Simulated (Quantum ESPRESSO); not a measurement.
# The band structure of HfB₂

HfB₂ in the hexagonal space group P6/mmm; a = 3.140 Å and c = 3.480 Å. These bands were calculated in Quantum ESPRESSO with the PBE functional (a plane-wave cutoff of 544 eV and 12 × 12 × 10 k-points). Dots are the computed points. Zero is the Fermi level.

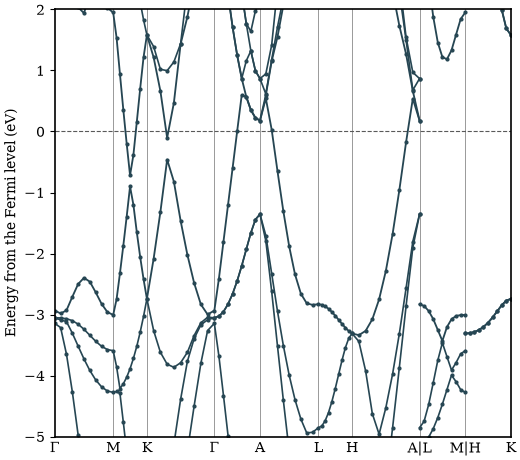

There is no gap: two bands pass through the Fermi level on the path. The lowest of them runs from −3.43 eV between L and M (about 50 % of the way from L) to 0.60 eV between A and Γ (about 40 % of the way from A). Another, higher up, runs from −0.72 eV between K and M (about 50 % of the way from K) to 4.49 eV between H and K (about 20 % of the way from H). The run leaves out spin–orbit coupling, which for Hf splits and shifts bands noticeably.

Wall times in the study that this comes from, which may hold more runs than are used here (Quantum ESPRESSO's pw.x, PBE, HfB2, 3 atoms, cutoff 544.2 eV), all on 4 MPI ranks of AMD EPYC 7B13 (Zen 3), shared host:

| run | k-mesh | wall time |
| --- | --- | --- |
| SCF | 12×12×10 | 6.6 s |
| bands at fixed density | – | 4.3 s |

Each time is that of one step. Some steps read the files of earlier runs, which need not all be listed here.

[This study's Quantum ESPRESSO runs used version 7.5.]
